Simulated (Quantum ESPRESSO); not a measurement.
The S K edge of atom 2 in TiS2 (P-3m1), with 3 Ti at 2.43 Å (pyramidal, site symmetry 3m), was computed in 2 ways: excited-electron core hole (neutral cell) and no core hole. Program and functional: Quantum ESPRESSO XSpectra, LDA, Lorentzian half width 0.3 eV up to 4 eV, rising linearly to 2.5 eV at 25 eV; cells of 3 and 9 atoms (the run without a hole in the smaller).

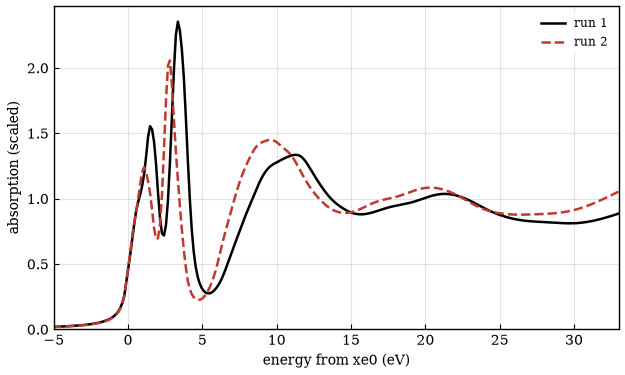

Each run is counted from its own lowest empty level or Fermi level and scaled to a mean of 1 over its first 20 eV.

The database entry behind the starting cell is an old determination (1949), so it need not match the best structure at ambient conditions.

Question: Which run is which?

Run 1: no core hole (area from −2 to 6 eV 6.4, main maxima 1.5 eV (1.55), 3.3 eV (2.35), 11.2 eV (1.34) and 21.2 eV (1.04)). Run 2: excited-electron core hole (neutral cell) (area from −2 to 6 eV 5.2, main maxima 1.1 eV (1.24), 2.8 eV (2.06), 9.6 eV (1.45) and 20.3 eV (1.08)). With each curve scaled to its own mean, the area from −2 to 6 eV with the hole is 5.2 against 6.4, and the centre of weight from −1 to 20 eV moves by +0.4 eV (first and strongest maxima below 20 eV: 1.5 eV (1.55), 3.3 eV (2.35) and 11.2 eV (1.34) without the hole, 1.1 eV (1.24), 2.8 eV (2.06) and 9.6 eV (1.45) with it): the near-edge weight falls against the higher-lying part.

Wall times in the study that this comes from, which may hold more runs than are used here (LDA, TiS2, cutoff 52 Ry), on shared hosts:

| program | run | atoms | k-mesh | core hole | hardware | wall time |
| --- | --- | --- | --- | --- | --- | --- |
| Quantum ESPRESSO's pw.x | SCF | 3 | 9×9×5 | – | 4 MPI ranks of Intel Xeon 6975P-C (Granite Rapids) | 7 s |
| Quantum ESPRESSO's xspectra.x | a stored spectrum broadened anew | 3 | 10×10×5 | – | 1 thread of Intel Xeon 6975P-C (Granite Rapids) | 9.9 s |
| Quantum ESPRESSO's pw.x | SCF | 9 | 5×5×5 | XCH | 4 MPI ranks of Intel Xeon 6975P-C (Granite Rapids) | 45 s |
| Quantum ESPRESSO's xspectra.x | a stored spectrum broadened anew | 9 | 6×6×6 | XCH | 1 thread of Intel Xeon 6975P-C (Granite Rapids) | 5.9 s |

Each time is that of one step. Some steps read the files of earlier runs, which need not all be listed here.

[Hosts, paths, dates, database ids (printed as entryN), source tags and the programs' standing remarks are cut or masked in the printed files.]

[Lists of maxima count a maximum above −3 eV only where it reaches 4 % of the highest in the window and stands out from its surroundings by 2 % of it (1.5 % where it reaches 55 %); shoulders and weaker maxima are passed over, and of the rest the first, up to two pre-edge ones and the few strongest are named.]

[This study's Quantum ESPRESSO runs used version 7.5.]
